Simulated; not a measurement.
# TePdS (model structure) sheet: optical absorption, part 2 of 2

Aim: how much light one layer of TePdS (model structure) absorbs, and at which energies. The cell was made here by substitution or stacking, whether or not such a phase is known.

DFT, PBE, plane-wave PAW, default files, scalar-relativistic, independent-particle optical response without local fields.

So far: The structure; Relaxation.

## (3) Ground state and bands

The self-consistent density comes first; it also tells whether there is a gap, which decides the occupations and the need for a Drude term.

This step: DFT, PBE, plane-wave PAW, default files, scalar-relativistic, ground state.

The input, input.yaml:

```yaml
crystal:
  lattice:
    - [3.7992332401, 0.0, 0.0]
    - [-1.8996166201, 3.2902325009, 0.0]
    - [0.0, 0.0, 28.949279858]
  atoms:
    - { symbol: Te, position: [0.6666666667, 0.3333333333, 0.3684928158] }
    - { symbol: Pd, position: [0.0, 0.0, 0.3184132526] }
    - { symbol: S, position: [0.3333333333, 0.6666666667, 0.27798767] }
  periodic: [true, true, false]
kpoints:
  mp_grid: { grid: [8, 8, 1] }
  band_path:
    path:
      - [0.0, 0.0, 0.0]
      - [0.5, 0.0, 0.0]
      - [0.33333333, 0.33333333, 0.0]
      - [0.0, 0.0, 0.0]
    npoints: 20
scf:
  occupations: { method: fermi_dirac, width: 0.05 }
  n_extra_bands: 7
hamiltonian:
  xc: pbe
  pseudopotentials: { kind: paw }
output:
  forces: true
  stress: true
  populations: true
  write_bands: true
```

Launch:

```sh
dft run input.yaml --threads 4 --pin off --max-ram 8192MiB --backend cpu --events-out ev --progress --plain --runs-dir out
```

Numbers of over 12 decimals in the logs are rounded to 6 here.

Output:

```text
[...]
Crystal: 3 atoms, lattice volume = 361.876 Å³
Basis set: ecut = 420 eV, 7093 PW (Γ), exchange–correlation on 54×54×400 points (8 copies of the dense FFT grid, shifted against one another)
Bands: 27, of which v1, the nominal top of the filled ones, is band 20 counted from 1 (19 counted from 0)
Symmetry: 6 space group operations
[...]
k-points: 10 of 64 (time reversal used)
[...]
SCF iter   1: F=—  HF=-14855.310068 eV  |F-HF|=—  |Δ(HF+E_count)|=         —  Δρ=1.75e-3  dr2=1.43e-2  ethr=1.77e-3  ⟨swp⟩=15.9  Hψ=2287  notcnv=0  defer=6
[...]
SCF iter  10: F=-14855.311661 eV  HF=-14855.311661 eV  |F-HF|=1.39e-8  |Δ(HF+E_count)|=   2.75e-8  Δρ=2.79e-6  dr2=1.77e-8  ethr=2.50e-10  ⟨swp⟩=20.2  Hψ=1701  notcnv=0
SCF 1 converged in 10 iterations: F = -14855.311661 eV  dr2 = 1.77e-8
[...]
NSCF: frozen V_eff on 61 k-points
SCF converged after 10 iterations
Free energy (F): -14855.311661 eV
[...]
Internal energy: -14855.310961 eV  (E = F + TS)
E sigma→0 (E₀):  -14855.311311 eV
Entropy (-TS):   -0.000700 eV (-0.233 meV/atom)
Fermi energy:    -5.182164 eV
[...]
--- Forces (eV/Å), atoms counted from 1 ---
  atom   1  Te     0.00000000    -0.00000000    -0.00033472
  atom   2  Pd    -0.00000000     0.00000000     0.00054709
  atom   3  S     -0.00000000     0.00000000    -0.00026489
  max |Σ_I F_I| component: 5.25e-5 eV/Å
--- 2D stress c σ (N/m, compression-positive) ---
        0.001152      -0.000000       0.000000
       -0.000000       0.001152       0.000000
        0.000000       0.000000       0.000000
  P = ½ c Tr σ = 0.0012 N/m
--- Band table (eV; the first three rows and the last of 10) ---
  k-point 0: bands = [... 16 lower, -7.1552, -5.9019, -5.4256, -5.4256, -3.2185, -3.2185, -1.4117, -0.3726, ... 3 higher]
  k-point 1: bands = [... 16 lower, -7.2702, -6.0444, -5.5964, -5.5590, -4.0645, -3.3988, -1.1383, -0.0290, ... 3 higher]
  k-point 2: bands = [... 16 lower, -7.6797, -6.6543, -6.0595, -5.7268, -4.7911, -3.5802, -0.5366, 0.1276, ... 3 higher]
  k-point 9: bands = [... 16 lower, -8.4205, -7.6477, -7.1268, -6.6994, -4.9012, -3.9050, 0.2253, 1.5510, ... 3 higher]
  the weakly bound empty levels are not read free of the cell's end (no_gap_told)
--- Löwdin populations: 3 sites ---
  site symbol       q [e]
     0     Te     16.1825
     1     Pd     16.9826
     2      S      6.5517
  spilling = 0.007080 (of n_electrons = 40.000000)
```

The job ended after 4.3 s (4 threads of Intel Xeon 6975P-C (Granite Rapids), shared host; peak memory 0.87 GiB).

Reading the cycles: dr2 is the Hartree energy of the density residual (eV), the measure of convergence; HF is the Harris–Foulkes estimate of the energy, which meets the free energy F at convergence.

This step gave:

| Item | Value |
| --- | --- |
| free energy | -14855.3117 eV |
| Fermi energy | -5.182 eV |
| gap by band count | 0.5243 eV |
| electrons | 40 |
| symmetry operations | 6 |
| gap on the path | 0.4343 eV |
| least direct gap on the path | 0.8005 eV |

There is a gap, 0.43 eV on the path, so no carriers' term is needed.

Electronic bands along the path, in eV, zero at the Fermi level; v1 is the highest filled band, c1 the lowest empty one:

| point | v4 | v3 | v2 | v1 | c1 | c2 | c3 | c4 |
| --- | --- | --- | --- | --- | --- | --- | --- | --- |
| Γ | -1.97 | -0.72 | -0.24 | -0.24 | 1.96 | 1.96 | 3.77 | 4.81 |
| M | -3.03 | -2.53 | -2.08 | -1.55 | 1.19 | 1.61 | 4.26 | 5.47 |
| K | -3.31 | -2.29 | -1.99 | -1.63 | 0.19 | 1.26 | 5.54 | 6.62 |
| Γ | -1.97 | -0.72 | -0.24 | -0.24 | 1.96 | 1.96 | 3.77 | 4.81 |

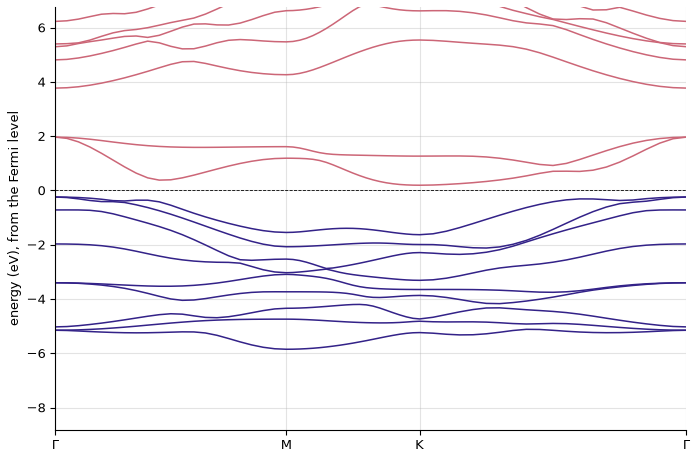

Electronic bands along the path; lines of filled and empty bands in two colours.

## (4) Spectrum

The spectrum is a sum over vertical transitions between filled and empty bands at the fixed density, so many empty bands are needed.

This step: DFT, PBE, plane-wave PAW, default files, scalar-relativistic, independent-particle optical response without local fields.

input.yaml, the sections that differ from step 3:

```yaml
kpoints:
  mp_grid: { grid: [8, 8, 1] }
scf:
  occupations: { method: fixed }
output:
  optics:
    e_range: [0, 10]
    de: 0.05
    sigma: 0.1
    nscf_kmesh: { grid: [15, 15, 1] }
    bands: { spectra_wanted_up_to: 10 }
# crystal, hamiltonian: as in step 3
```

Output:

```text
[...]
Crystal: 3 atoms, lattice volume = 361.876 Å³
Basis set: ecut = 420 eV, 7093 PW (Γ)
Bands: 24, of which v1, the nominal top of the filled ones, is band 20 counted from 1 (19 counted from 0)
Symmetry: 6 space group operations
[...]
k-points: 10 of 64 (time reversal used)
[...]
SCF iter   1: F=—  HF=-14855.311282 eV  |F-HF|=—  |Δ(HF+E_count)|=         —  Δρ=1.72e-3  dr2=1.33e-2  ethr=1.77e-3  ⟨swp⟩=7.5  Hψ=1327  notcnv=0  defer=20
[...]
SCF iter  15: F=-14855.311607 eV  HF=-14855.311607 eV  |F-HF|=1.09e-11  |Δ(HF+E_count)|=  1.27e-11  Δρ=1.96e-8  dr2=9.72e-12  ethr=1.00e-12  ⟨swp⟩=2.0  Hψ=557  notcnv=0
SCF 1 converged in 15 iterations: F = -14855.311607 eV  dr2 = 9.72e-12
[...]
output.optics: what the bands over the 51 summed would add to eps1, eps2 and the energy-loss function is held between a lower and an upper bound (9 Lanczos steps). eps1, eps2 and their loss function (loss_summed_bands) are given on every row as the summed bands alone make them. Along an axis, on a row where the two bounds hold the loss function to about 1 % of the greater of itself and 0.5 % of |1/eps|, its cell (loss_completed) is given, with the completed eps1 and eps2 that it is formed of (a cell that is left empty reads nan in the table and null in the record). The two bounds hold it so along every axis on all 201 rows up to 10.000 eV. [rest of the remark cut]
SCF converged after 15 iterations
Free energy (F): -14855.311607 eV
[...]
Internal energy: -14855.311607 eV  (E = F + TS)
E sigma→0 (E₀):  -14855.311607 eV
Fermi energy:    -5.425290 eV
[...]
--- Band table (eV; the first three rows and the last of 10) ---
  k-point 0: bands = [... 16 lower, -7.1553, -5.9017, -5.4253, -5.4253, -3.2185, -3.2185, -1.4093, -0.3945]
  k-point 1: bands = [... 16 lower, -7.2702, -6.0442, -5.5962, -5.5588, -4.0645, -3.3987, -1.1358, -0.0633]
  k-point 2: bands = [... 16 lower, -7.6797, -6.6542, -6.0593, -5.7266, -4.7910, -3.5802, -0.5341, 0.1271]
  k-point 9: bands = [... 16 lower, -8.4206, -7.6476, -7.1268, -6.6993, -4.9012, -3.9049, 0.2254, 1.5515]
```

Elapsed: 21 s, on 4 threads; peak memory 1.4 GiB.

Numbers from this step:

```
static polarisability along x                         : 16.07 Å
onset (0.5 % absorbance, or the direct gap if higher) : 0.8221 eV
strongest absorbance peak                             : 1.188 eV
peak absorbance                                       : 15.51 %
least direct gap on the mesh                          : 0.8221 eV
bands summed                                          : 51
spectra valid up to                                   : 14.76 eV
program's estimate of the k-sum error in Im epsilon   : 0.16 %
electrons in the f-sum                                : 17.34
```

The absorbance of the free sheet, E ∥ x or y has structure finer than the step of the table below, so its rows give means over 0.5 eV, whole bins alone (the curve runs from 0 to 10 eV). Peaks (eV: height): 1.20: 15.5, 2.20: 13.9, 4.20: 6.47, 6.30: 11.9, 7.35: 12.4, 9.25: 8.90.

The absorbance of the free sheet, E ∥ x or y by photon energy; means over each step:

| photon energy (eV) | absorbance of the free sheet, E ∥ x or y (%) |
| --- | --- |
| 0.5 | 0.389 |
| 1.0 | 12.5 |
| 1.5 | 13.0 |
| 2.0 | 10.7 |
| 2.5 | 12.6 |
| 3.0 | 8.01 |
| 3.5 | 5.40 |
| 4.0 | 5.36 |
| 4.5 | 4.46 |
| 5.0 | 4.23 |
| 5.5 | 4.78 |
| 6.0 | 7.71 |
| 6.5 | 10.2 |
| 7.0 | 9.27 |
| 7.5 | 10.2 |
| 8.0 | 6.77 |
| 8.5 | 6.65 |
| 9.0 | 8.01 |
| 9.5 | 8.56 |

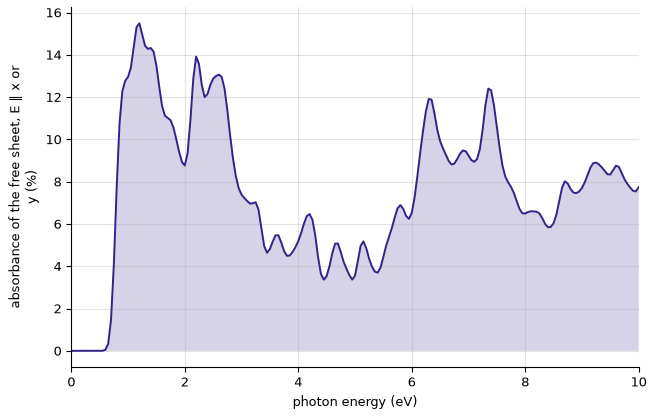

Absorbance of the free sheet, E ∥ x or y against photon energy.

The Im polarisability per area, E ∥ x or y has structure finer than the step of the table below, so its rows give means over 1 eV, whole bins alone (the curve runs from 0 to 10 eV). Peaks (eV: height): 1.1: 24.9, 2.2: 11.6.

The Im polarisability per area, E ∥ x or y by photon energy; means over each step:

```
photon energy (eV)  Im polarisability per area, E ∥ x or y (Å)
                 1                                        16.4
                 2                                        10.3
                 3                                        5.21
                 4                                        2.12
                 5                                        1.40
                 6                                        2.29
                 7                                        2.46
                 8                                        1.51
                 9                                        1.51
```

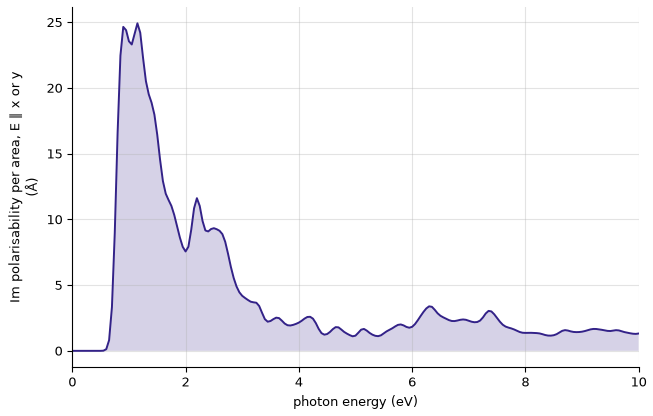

Im polarisability per area, E ∥ x or y against photon energy.

Re polarisability per area, E ∥ x or y against photon energy:

| photon energy (eV) | Re polarisability per area, E ∥ x or y (Å) |
| --- | --- |
| 0 | 16.1 |
| 1 | 15.0 |
| 2 | 0.279 |
| 3 | -3.75 |
| 4 | -0.829 |
| 5 | 0.0576 |
| 6 | 1.02 |
| 7 | -0.290 |
| 8 | -0.712 |
| 9 | -0.157 |
| 10 | -0.171 |

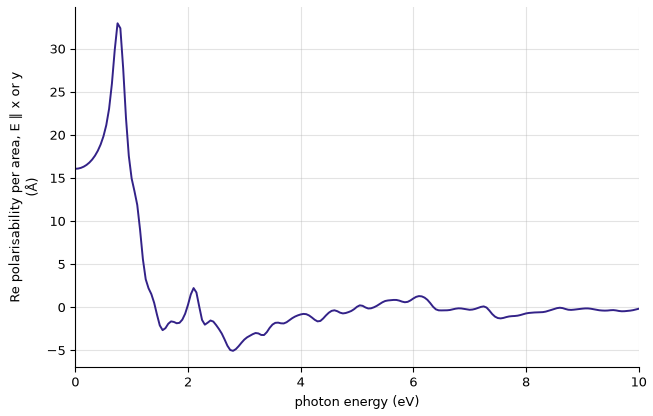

Re polarisability per area, E ∥ x or y, plotted against photon energy.

## (5) Static response with local fields

Perturbation theory gives the static response with local fields and the functional's kernel, and it needs no empty bands.

This step: DFT, PBE, plane-wave PAW, default files, scalar-relativistic, static field response by perturbation theory with local fields.

Edit input.yaml of step 4 so:

```diff
@@ -17,8 +17,2 @@
   pseudopotentials: { kind: paw }
-output:
-  optics:
-    e_range: [0, 10]
-    de: 0.05
-    sigma: 0.1
-    nscf_kmesh: { grid: [15, 15, 1] }
-    bands: { spectra_wanted_up_to: 10 }
+dielectric: {}
```

Output:

```text
[...]
Crystal: 3 atoms, lattice volume = 361.876 Å³
Basis set: ecut = 420 eV, 7093 PW (Γ), exchange–correlation on 54×54×400 points (8 copies of the dense FFT grid, shifted against one another)
Bands: 24, of which v1, the nominal top of the filled ones, is band 20 counted from 1 (19 counted from 0)
Symmetry: 6 space group operations
k-points: 21 of 64 (irreducible under 2 space group operations, time reversal used)
[...]
SCF iter   1: F=—  HF=-14855.311356 eV  |F-HF|=—  |Δ(HF+E_count)|=         —  Δρ=1.72e-3  dr2=1.32e-2  ethr=1.77e-3  ⟨swp⟩=7.4  Hψ=2889  notcnv=0  defer=42
[...]
SCF iter  12: F=-14855.311560 eV  HF=-14855.311560 eV  |F-HF|=3.64e-12  |Δ(HF+E_count)|=  4.44e-10  Δρ=8.36e-8  dr2=2.83e-11  ethr=1.00e-12  ⟨swp⟩=20.7  Hψ=3299  notcnv=0
SCF 1 converged in 12 iterations: F = -14855.311560 eV  dr2 = 2.83e-11
[...]
DFPT response loops at Γ: preconditioner auto → none (the input reference at scf.mixing.eps_inf says where Resta's filter doesn't serve); β = 0.50; Broyden in place of MSR1
── the response to a field inside a basis, on 14×14×1 k-points: an SCF that follows is theirs, and a resumed run solves both again ──
Bands: 21, of which v1, the nominal top of the filled ones, is band 20 counted from 1 (19 counted from 0)
k-points: 56 of 196 (irreducible under 2 space group operations, time reversal used)
[...]
Eigensolver: Dense (56 Hₖ)
SCF iter   1: F=—  HF=-14855.300214 eV  |F-HF|=—  |Δ(HF+E_count)|=         —  Δρ=1.43e-4  dr2=7.20e-5  ethr=1.00e-1
[...]
SCF iter   6: F=-14855.300203 eV  HF=-14855.300203 eV  |F-HF|=2.05e-8  |Δ(HF+E_count)|=   1.05e-7  Δρ=5.32e-6  dr2=2.98e-8  ethr=7.15e-10
SCF 1 converged in 6 iterations: F = -14855.300203 eV  dr2 = 2.98e-8
[...]
SCF converged after 12 iterations
Free energy (F): -14855.311560 eV
[...]
Internal energy: -14855.311560 eV  (E = F + TS)
E sigma→0 (E₀):  -14855.311560 eV
Fermi energy:    -5.425361 eV
[...]
--- Band table (eV; the first three rows and the last of 21) ---
  k-point 0: bands = [... 16 lower, -7.1553, -5.9017, -5.4254, -5.4254, -3.2185, -3.2185, -1.4122, -0.3742]
  k-point 1: bands = [... 16 lower, -7.2703, -6.0443, -5.5963, -5.5589, -4.0645, -3.3988, -1.1388, -0.0314]
  k-point 2: bands = [... 16 lower, -7.6798, -6.6543, -6.0594, -5.7267, -4.7911, -3.5802, -0.5371, 0.1276]
  k-point 20: bands = [... 16 lower, -8.1217, -7.4603, -7.3056, -6.2489, -4.8524, -3.9492, 0.2068, 1.2827]
--- Dielectric response (ions clamped): 3 representative field directions + reference, inside a basis on a mesh of 196 k-points (Σ response iterations 21) ---
  ε∞ (high-frequency dielectric tensor):
        7.401002    -0.000000     0.000000
       -0.000000     7.401002     0.000000
        0.000000     0.000000     1.173392
  α∞ (the layer's polarisability for a field applied outside it; Å, Gaussian; ε∞ is over the cell's 28.949 Å):
       14.746055    -0.000000     0.000000
       -0.000000    14.746055     0.000000
        0.000000     0.000000     0.399445
  Born effective charges Z* (e; rows j = field, columns β = displacement):
    site 0:
        -0.24363    0.00000   -0.00000
        -0.00000   -0.24363    0.00000
         0.00000    0.00000    0.02126
    site 1:
         2.91015   -0.00000    0.00000
        -0.00000    2.91015   -0.00000
         0.00000   -0.00000   -0.00984
    site 2:
        -2.66651    0.00000   -0.00000
         0.00000   -2.66651   -0.00000
        -0.00000    0.00000   -0.01143
  Z* charge neutrality: 1.322e-3 e pre-enforcement
  solved inside a basis spanned on kpoints, on 14×14×1 k-points, its susceptibility summed on 18×18×1: ε∞ is read to err by 4.1e-2, Z* by 3.1e-2 e (field_mesh: kpoints solves on kpoints); Z* is corrected for what the basis lacks
```

The job ended after 35 s (4 threads; peak memory 1.5 GiB; 2.2 min of CPU time).

Numbers from this step:

| Property | Result |
| --- | --- |
| static polarisability along x | 14.75 Å |

Polarisability per area with local fields (Å):

```
14.75  0.00  0.00
 0.00 14.75  0.00
 0.00  0.00  0.40
```

Diagonal elements. Born, by row:

```
atom  Z*xx (e)  Z*yy (e)  Z*zz (e)
 Te1    -0.244    -0.244     0.021
 Pd2      2.91      2.91     -0.01
  S3    -2.667    -2.667    -0.011
```

The principal values of the polarisability per area with local fields are 0.40, 14.75 and 14.75 Å.

## (6) Outcome

* gap on the path: 0.434 eV
* least direct gap on the path: 0.800 eV
* static polarisability along x: 16.1 Å
* onset (0.5 % absorbance, or the direct gap if higher): 0.822 eV
* strongest absorbance peak: 1.19 eV
* peak absorbance: 15.5 %
* static polarisability along x (static response with local fields): 14.7 Å

**Reading.** At this level (PBE, independent particles) the TePdS sheet has a static in-plane polarisability of 16.07 Å (14.75 Å with local fields) and absorbs 13.6 % of green light at normal incidence. The gap is indirect (0.43 eV), so absorption without phonons can begin only at the direct gap of 0.80 eV. Lines 0.1 eV wide carry a tail of absorption under the direct gap, past the threshold already at 0.66 eV. In the base run the highest peak of the absorbance is 15.5 % of normally incident light, at 1.19 eV (E ∥ x, up to 10 eV). With local fields and the functional's kernel the static response is 14.7 against 16.1 for independent particles (-8 %). In the base spectrum excitons and phonon-assisted transitions are missing, and so are local fields; PBE gaps are as a rule too small, which pulls the onset down and the polarisability up. In the base run ε includes the program's bounded estimate of what the bands above those summed add. Spin-orbit coupling is left out although heavy atoms are present. In the base run the cell is 28.9 Å high, and the in-plane polarisability is (ε − 1) times that height over 4π; a run in another cell uses its own height.

[Logs are printed without paths, hosts, clocks, repeated set-up lines and the standing remarks that a program may print on its own settings, such as how far it seeks lower states.]

[Hosts, paths, dates, database ids (printed as entryN), source tags and the programs' standing remarks are cut or masked in the printed files.]
